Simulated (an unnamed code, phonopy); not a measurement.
## Ag (Silver): pressure against volume, fitted and tested on a withheld row

System: Ag (Silver), 1 Ag in the cell, space group Fm-3m. From the study “Ag (Silver, Fm-3m): phonons against volume”.

Method: DFT LDA, scalar-relativistic, plane waves, PAW; PAW set soft_1 (unnamed code). Settings shared by all rows: cutoff 420 eV.

The table, with one value held back:

```
volume (Å³/atom)  pressure (GPa)
          15.545            4.61
          15.786            2.19
          16.026            0.00
          16.266           -1.99
          16.507           -3.79
          16.827               ?
```

What pressure should the row at volume = 16.827 Å³/atom hold? Fit a suitable law to the other rows.

**Law.** The bulk modulus is B = −dP/d ln V, and it changes with volume, so the pressure is fitted as a parabola in u = ln(V/16.266). In symbols, P = c0 + c1 u + c2 u², with pressure in GPa.

**Fit.** Least squares on 5 rows gives c0 = -1.9901, c1 = -128.044 and c2 = 386.332.

```csv
volume (Å³/atom),u,computed,fit,computed − fit
15.545,-0.045338,4.61,4.609,0.001
15.786,-0.029954,2.19,2.192,-0.002
16.026,-0.014865,0.00,-0.001,0.001
16.266,0,-1.99,-1.990,0.000
16.507,0.014707,-3.79,-3.790,0.000
```

At V = 16.266, where u = 0, the slope gives B = −dP/d ln V = 128 GPa. The fit crosses zero pressure at u = -0.0149, V = 16.03 Å³/atom.

**Prediction.** At volume = 16.827 Å³/atom, u = 0.033908, so the law predicts -5.888 GPa. The computed value is -5.92 GPa, 0.032 below the prediction (0.6 % of it). The row lies beyond the fitted rows, so this is an extrapolation. The miss is 29 times the rms residual of the fit, 0.001.

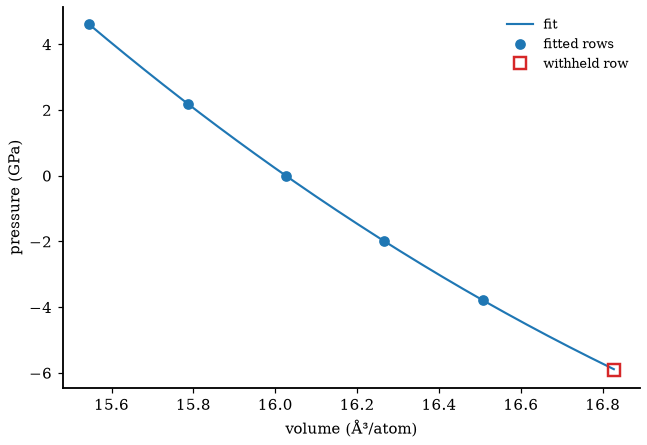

The rows, the fitted law and the withheld row.

Measured cost of this study's runs, whether or not they are used above (unnamed code, LDA, Ag, 1 atom, cutoff 420 eV), all on 8 threads of Arm Neoverse V1, shared host:

| run | k-mesh | q-mesh | runs | wall time |
| --- | --- | --- | --- | --- |
| SCF | 8×8×8 | – | 1 | 0.8 s |
| cell relaxation | 18×18×18 | – | 1 | 2.4 s |
| cell relaxation | 20×20×20 | – | 1 | 2.2 s |
| DFPT phonons | 20×20×20 | 4×4×4 | 6 | 87 to 94 s each |
| SCF | 20×20×20 | – | 5 | 0.66 to 1.2 s each |

[Logs are printed without paths, hosts, clocks, repeated set-up lines and the standing remarks that a program may print on its own settings, such as how far it seeks lower states.]

[Hosts, paths, dates, database ids (printed as entryN), source tags and the programs' standing remarks are cut or masked in the printed files.]

[A step with changed settings may run another functional than the one named; its input shows which.]
